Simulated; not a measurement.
# Nb4AlC3: where the electrons are, part 2 of 2

For Nb4AlC3 at its listed geometry, this session asks how the density differs from that of free atoms, which states sit where, how charge passes between sublattices and how the functional moves the density.

DFT PBEsol, scalar-relativistic, plane waves, PAW. Earlier steps stand in the parts before.

## 7. The same cell with LDA

Input file input.yaml:

```yaml
crystal:
  lattice:
    - [3.1604022519, 0.0, 0.0]
    - [-1.580201126, 2.7369886364, 0.0]
    - [0.0, 0.0, 24.365378]
  atoms:
    - { symbol: Al, position: [0.33333333, 0.66666667, 0.25] }
    - { symbol: Al, position: [0.66666667, 0.33333333, 0.75] }
    - { symbol: Nb, position: [0.0, 0.0, 0.842766] }
    - { symbol: Nb, position: [0.0, 0.0, 0.342766] }
    - { symbol: Nb, position: [0.0, 0.0, 0.157234] }
    - { symbol: Nb, position: [0.0, 0.0, 0.657234] }
    - { symbol: Nb, position: [0.66666667, 0.33333333, 0.944819] }
    - { symbol: Nb, position: [0.33333333, 0.66666667, 0.444819] }
    - { symbol: Nb, position: [0.33333333, 0.66666667, 0.055181] }
    - { symbol: Nb, position: [0.66666667, 0.33333333, 0.555181] }
    - { symbol: C, position: [0.33333333, 0.66666667, 0.8913] }
    - { symbol: C, position: [0.66666667, 0.33333333, 0.3913] }
    - { symbol: C, position: [0.66666667, 0.33333333, 0.1087] }
    - { symbol: C, position: [0.0, 0.0, 0.5] }
    - { symbol: C, position: [0.33333333, 0.66666667, 0.6087] }
    - { symbol: C, position: [0.0, 0.0, 0.0] }
basis:
  ecutwfc: 420
  fft_grid_basis: typed
kpoints:
  mp_grid: { grid: [12, 12, 2] }
hamiltonian:
  xc: lda
  pseudopotentials: { kind: paw }
scf:
  occupations: { method: gaussian, width: 0.05 }
output:
  forces: true
  stress: true
  eigenvalues: true
  bader: true
  write_density: true
  volumetric_format: npy
```

Launch:

```bash
dft run input.yaml --threads 4 --pin off --max-ram 8192MiB --backend cpu --events-out ev --progress --plain --runs-dir out
```

What it wrote:

```text
Warning: RAYON_NUM_THREADS=4 ignored (pool sized by the plan → 4); use --threads N
Engine: dft, aarch64-unknown-linux-gnu
Pseudopotentials: kind: paw
Pseudopotential: Al, paw, valence charge 3, recommended cutoff 420 eV (normal), Al.paw
Pseudopotential: Nb, paw, valence charge 13, recommended cutoff 420 eV (normal), Nb.paw
Pseudopotential: C, paw, valence charge 4, recommended cutoff 420 eV (normal), C.paw
Functional definition: SPW92
  exchange = slater_x
  correlation = pw_c
Crystal: 16 atoms, lattice volume = 210.760 Å³
Basis set: ecut = 420 eV, 4077 PW (Γ)
Bands: 83, of which v1, the nominal top of the filled ones, is band 67 counted from 1 (66 counted from 0)
Symmetry: 24 space group operations
Space group: P63/mmc (ITA 194), of the structure as read, at distance tolerance 6.0e-5 Å
k-points: 38 of 288
Non-local potential: Al, projectors of the file, l = 0: 2, l = 1: 2, l = 2: 1
Non-local potential: Nb, projectors of the file, l = 0: 3, l = 1: 2, l = 2: 2, l = 3: 1
Non-local potential: C, projectors of the file, l = 0: 2, l = 1: 2, l = 2: 1
PAW form: soft (Blöchl's): semilocal exchange-correlation on the pseudo side does not see the compensation charge
PAW frozen core: Al, regenerated for the run's functional, and the local potential with it (the file was generated under x = pbe(κ = 0.804, μ = 0.2195149727645171), c = pbe(β = 0.06672455060314922))
PAW frozen core: Nb, regenerated for the run's functional, and the local potential with it (the file was generated under x = pbe(κ = 0.804, μ = 0.2195149727645171), c = pbe(β = 0.06672455060314922))
PAW frozen core: C, regenerated for the run's functional, and the local potential with it (the file was generated under x = pbe(κ = 0.804, μ = 0.2195149727645171), c = pbe(β = 0.06672455060314922))
PAW one-centre angular grid: Al, 110 points (default); XC on 64 Gauss nodes
PAW one-centre angular grid: Nb, 590 points (default); XC on 64 Gauss nodes
PAW one-centre angular grid: C, 110 points (default); XC on 64 Gauss nodes
Initial density: superposition of atomic densities (neutral atoms: chi_scale 0, normalization atom), corrected by the library's trained network
Initial wavefunctions: pseudopotential atomic-orbital guess
Functional: x = slater, c = lda
SCF iter   1: F=—  HF=-38034.349930 eV  |F-HF|=—  |Δ(HF+E_count)|=         —  Δρ=9.33e-3  dr2=1.04e0  ethr=1.77e-3  ⟨swp⟩=5.7  Hψ=12302  notcnv=0  defer=25
preconditioner: auto → Kerker (q_TF=auto, 2.530 Å⁻¹)  [metal: Δε(μ)=0.010 eV  Ē_g=6.634 eV  σ=0.050 eV  W_gap=0.12  n_scr=72 (ndim 8)  ℏωp=21.4 eV  f_vac=0.000  D(μ)=6.70/eV (n_scr^D=48)]
SCF iter   2: F=—  HF=-38034.304967 eV  |F-HF|=—  |Δ(HF+E_count)|=   4.50e-2  Δρ=4.88e-3  dr2=3.79e-1  ethr=7.79e-4  ⟨swp⟩=1.0  Hψ=3648  notcnv=0  defer=43
SCF iter   3: F=—  HF=-38034.282952 eV  |F-HF|=—  |Δ(HF+E_count)|=   2.20e-2  Δρ=9.59e-4  dr2=1.57e-2  ethr=2.83e-4  ⟨swp⟩=2.0  Hψ=3128  notcnv=0  defer=72
SCF iter   4: F=—  HF=-38034.281387 eV  |F-HF|=—  |Δ(HF+E_count)|=   1.56e-3  Δρ=3.79e-4  dr2=1.81e-3  ethr=1.17e-5  ⟨swp⟩=2.0  Hψ=3374  notcnv=0  defer=88
SCF iter   5: F=—  HF=-38034.281149 eV  |F-HF|=—  |Δ(HF+E_count)|=   2.38e-4  Δρ=1.12e-4  dr2=9.62e-5  ethr=1.35e-6  ⟨swp⟩=2.2  Hψ=3485  notcnv=0  defer=88
SCF iter   6: F=—  HF=-38034.280868 eV  |F-HF|=—  |Δ(HF+E_count)|=   2.82e-4  Δρ=2.47e-5  dr2=5.69e-6  ethr=7.18e-8  ⟨swp⟩=2.0  Hψ=3931  notcnv=0  defer=358
SCF iter   7: F=—  HF=-38034.280867 eV  |F-HF|=—  |Δ(HF+E_count)|=   7.24e-7  Δρ=5.97e-6  dr2=2.73e-7  ethr=4.24e-9  ⟨swp⟩=2.0  Hψ=4010  notcnv=0  defer=358
SCF iter   8: F=-38034.280867 eV  HF=-38034.280867 eV  |F-HF|=1.50e-8  |Δ(HF+E_count)|=   4.76e-8  Δρ=1.66e-6  dr2=1.89e-8  ethr=7.46e-11  ⟨swp⟩=9.6  Hψ=12324  notcnv=0
SCF 1 converged in 8 iterations: F = -38034.280867 eV  dr2 = 1.89e-8
SCF converged after 8 iterations
Free energy (F): -38034.280867 eV
Harris-Foulkes:  -38034.280867 eV  (|F-HF|=1.50e-8)
Internal energy: -38034.272026 eV  (E = F + TS)
E sigma→0 (E₀):  -38034.276446 eV
Entropy (-TS):   -0.008841 eV (-0.553 meV/atom)
Fermi energy:    16.006536 eV
--- Per-component energies (eV) ---
  E_band       = -610.990205
  E_kinetic    = 3732.661998
  E_local      = -10712.120320  (includes V_loc(G=0)·N_el)
  E_nonlocal   = 1167.300835
  E_hartree    = 4126.129806
  E_xc         = -1765.083319
  E_vxc        = -2121.781681  (∫ρ·V_xc dr)
  E_paw        = -25149.723931  (= ΣΔE_a)
  E_vpaw       = -929.320458  (= ΣTr[D̂ρ^β])
  E_aug_tail   = 0.000084  (compensation charges beyond the density's cutoff)
  E_ewald      = -9437.331162
  E_core_change = 3.893983  (= ΣΔE_core)
  E_smearing   = -0.008841  (= −TS)
  E_closure    = -0.000000  (closes the sum)
  Σ components = -38034.280867   (vs F -38034.280867, Δ=0.00e0)
--- Forces (eV/Å), atoms counted from 1 ---
  atom   1  Al    -0.00000000     0.00000000     0.00000000
  atom   2  Al     0.00000000    -0.00000000    -0.00000000
  atom   3  Nb    -0.00000000     0.00000000     0.59773854
  atom   4  Nb     0.00000000    -0.00000000     0.59773854
  atom   5  Nb     0.00000000     0.00000000    -0.59773854
  atom   6  Nb    -0.00000000     0.00000000    -0.59773854
  atom   7  Nb     0.00000000    -0.00000000    -0.10634091
  atom   8  Nb    -0.00000000     0.00000000    -0.10634091
  atom   9  Nb    -0.00000000     0.00000000     0.10634091
  atom  10  Nb    -0.00000000    -0.00000000     0.10634091
  atom  11  C     -0.00000000     0.00000000     0.00571202
  atom  12  C     -0.00000000    -0.00000000     0.00571202
  atom  13  C     -0.00000000     0.00000000    -0.00571202
  atom  14  C     -0.00000000     0.00000000     0.00000000
  atom  15  C     -0.00000000     0.00000000    -0.00571202
  atom  16  C     -0.00000000     0.00000000     0.00000000
  max |Σ_I F_I| component: 1.71e-16 eV/Å
--- Stress (GPa, compression-positive) ---
      -12.506725      -0.000000      -0.000000
       -0.000000     -12.506725       0.000000
       -0.000000       0.000000     -12.708429
  P = ⅓ Tr σ = -12.5740 GPa (-125.740 kbar)
--- Band table (eV; the first three rows and the last of 38) ---
  k-point 0: bands = ["-39.6847", "-39.6847", "-39.6466", "-39.6466", "-39.1017", "-39.1016", "-39.1015", "-39.1014", "-16.1540", "-16.1535", "-15.8694", "-15.8682", "-15.5458", "-15.5458", "-15.5458", "-15.5458", "-15.5174", "-15.5174", "-15.5174", "-15.5174", "-15.2782", "-15.2722", "-15.2242", "-15.2190", "-14.9675", "-14.9675", "-14.9674", "-14.9674", "-14.9673", "-14.9673", "-14.9672", "-14.9672", "3.0712", "3.0847", "4.0090", "4.0534", "5.3471", "5.4108", "7.8924", "8.1213", "8.7963", "9.1828", "10.1953", "10.4979", "11.1936", "11.1936", "11.1948", "11.1948", "11.8641", "11.8641", "11.8672", "11.8672", "12.4722", "12.8278", "13.6363", "13.6639", "13.6639", "13.6704", "13.6704", "14.1087", "14.5277", "14.7583", "14.8817", "14.8817", "14.8888", "14.8888", "15.8295", "15.8295", "15.8595", "15.8595", "16.3977", "16.3977", "16.4226", "16.4226", "16.7544", "16.7761", "17.2458", "17.2458", "17.3321", "17.3321", "17.8582", "17.8582", "17.9102"]
  k-point 1: bands = ["-39.6847", "-39.6847", "-39.6466", "-39.6466", "-39.1017", "-39.1017", "-39.1014", "-39.1014", "-16.1538", "-16.1538", "-15.8688", "-15.8688", "-15.5458", "-15.5458", "-15.5458", "-15.5458", "-15.5174", "-15.5174", "-15.5174", "-15.5174", "-15.2753", "-15.2753", "-15.2215", "-15.2215", "-14.9674", "-14.9674", "-14.9674", "-14.9674", "-14.9672", "-14.9672", "-14.9672", "-14.9672", "3.0778", "3.0778", "4.0310", "4.0310", "5.3790", "5.3790", "7.9910", "7.9910", "8.9933", "8.9933", "10.3557", "10.3557", "11.1942", "11.1942", "11.1942", "11.1942", "11.8657", "11.8657", "11.8657", "11.8657", "12.6323", "12.6323", "13.6672", "13.6672", "13.6672", "13.6672", "13.8670", "13.8670", "14.6694", "14.6694", "14.8852", "14.8852", "14.8852", "14.8852", "15.8443", "15.8443", "15.8443", "15.8443", "16.4102", "16.4102", "16.4102", "16.4102", "16.7651", "16.7651", "17.2869", "17.2869", "17.2869", "17.2869", "17.8861", "17.8861", "17.8861"]
  k-point 2: bands = ["-39.6792", "-39.6792", "-39.6422", "-39.6422", "-39.0971", "-39.0970", "-39.0970", "-39.0968", "-16.1388", "-16.1383", "-15.8667", "-15.8656", "-15.5883", "-15.5883", "-15.5669", "-15.5667", "-15.5587", "-15.5587", "-15.5250", "-15.5250", "-15.2674", "-15.2617", "-15.2229", "-15.2177", "-15.0089", "-15.0086", "-15.0079", "-15.0077", "-14.9767", "-14.9765", "-14.9765", "-14.9764", "3.2090", "3.2215", "4.0960", "4.1355", "5.3325", "5.3822", "8.0209", "8.1809", "8.9765", "9.2957", "10.1591", "10.4884", "11.2684", "11.2695", "11.2830", "11.3009", "11.4656", "11.6305", "11.9035", "11.9066", "12.6985", "12.8707", "13.0698", "13.1889", "13.5432", "13.5481", "13.6917", "14.0365", "14.5150", "14.6025", "14.7244", "14.9802", "15.0501", "15.0597", "15.5139", "15.6517", "15.7896", "15.8274", "15.9642", "16.1702", "16.5115", "16.5543", "17.0965", "17.1635", "17.2914", "17.3695", "17.5399", "17.6014", "17.6956", "17.8158", "17.9333"]
  k-point 37: bands = ["-39.5825", "-39.5825", "-39.5825", "-39.5825", "-39.0245", "-39.0245", "-39.0244", "-39.0244", "-16.0494", "-16.0494", "-16.0239", "-16.0239", "-16.0239", "-16.0239", "-15.9453", "-15.9453", "-15.7855", "-15.7855", "-15.7855", "-15.7855", "-15.4070", "-15.4070", "-15.4067", "-15.4067", "-15.3191", "-15.3191", "-15.3185", "-15.3185", "-15.2075", "-15.2075", "-15.2013", "-15.2013", "5.0413", "5.0413", "5.0421", "5.0421", "5.2748", "5.2748", "10.1391", "10.1391", "10.1667", "10.1667", "10.7398", "10.7398", "10.8435", "10.8435", "11.4328", "11.4328", "11.5335", "11.5335", "11.7134", "11.7134", "11.8014", "11.8014", "11.8305", "11.8305", "12.5698", "12.5698", "13.2484", "13.2484", "13.9025", "13.9025", "14.0698", "14.0698", "14.8412", "14.8412", "16.6418", "16.6418", "16.7105", "16.7105", "17.1652", "17.1653", "17.3726", "17.3726", "17.6102", "17.6102", "17.7970", "17.7970", "18.1739", "18.1739", "18.3188", "18.3188", "18.6000"]
--- Bader charges: 16 sites ---
  site symbol  charge [e]  shift [e]
     0     Al     -0.1472     0.0001
     1     Al     -0.1473     0.0001
     2     Nb      0.9333     0.0008
     3     Nb      0.9333     0.0008
     4     Nb      0.9333     0.0008
     5     Nb      0.9333     0.0008
     6     Nb      1.6609     0.0016
     7     Nb      1.6609     0.0016
     8     Nb      1.6609     0.0016
     9     Nb      1.6609     0.0016
    10      C     -1.6924     0.0016
    11      C     -1.6923     0.0016
    12      C     -1.6924     0.0016
    13      C     -1.6565     0.0016
    14      C     -1.6924     0.0016
    15      C     -1.6565     0.0016
  estimated error of the sums over rays = 6.0e-4 e
```

Wall time 53 s (4 threads of Arm Neoverse N1, shared host); peak memory 0.93 GiB.

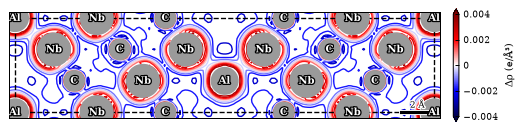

Nb$_{4}$AlC$_{3}$: difference of two self-consistent densities at the same geometry, ρ(LDA) − ρ(PBEsol), on the (110) plane of the conventional cell. Grey discs cover the cores, where the PAW densities can't be compared.

Both runs: unnamed code, plane waves and PAW, same cutoff and k-points.

How does the change of level move the electrons?

- LDA has more density at the edge of the Al core regions (up to 0.005 e/Å³) and less 1.8 Å from an Al nucleus (by 0.003 e/Å³).
- Bader charges are Al −0.16, Nb +0.96 to +1.69 and C −1.71 e with PBEsol and Al −0.15, Nb +0.93 to +1.66 and C −1.68 e with LDA.

## 8. Summary of results

What follows sums up all 2 parts.

```
                     quantity                                            value
              gap on the mesh                                     none (metal)
                     pressure                                         -8.6 GPa
                Bader charges  Al -0.16, Nb +0.96 to +1.69, C -1.73 to -1.69 e
the states at the Fermi level                     Nb 4d (80 %) and C 2p (10 %)
                     with LDA   gap none (metal), -12.6 GPa, 53 s against 60 s
```

In words: C–Nb (2.17 Å): Δρ is +0.05 e/Å³ at the midpoint. Al–Nb (2.90 Å): Δρ is +0.03 e/Å³ at the midpoint. LDA has more density at the edge of the Al core regions (up to 0.005 e/Å³) and less 1.8 Å from an Al nucleus (by 0.003 e/Å³).
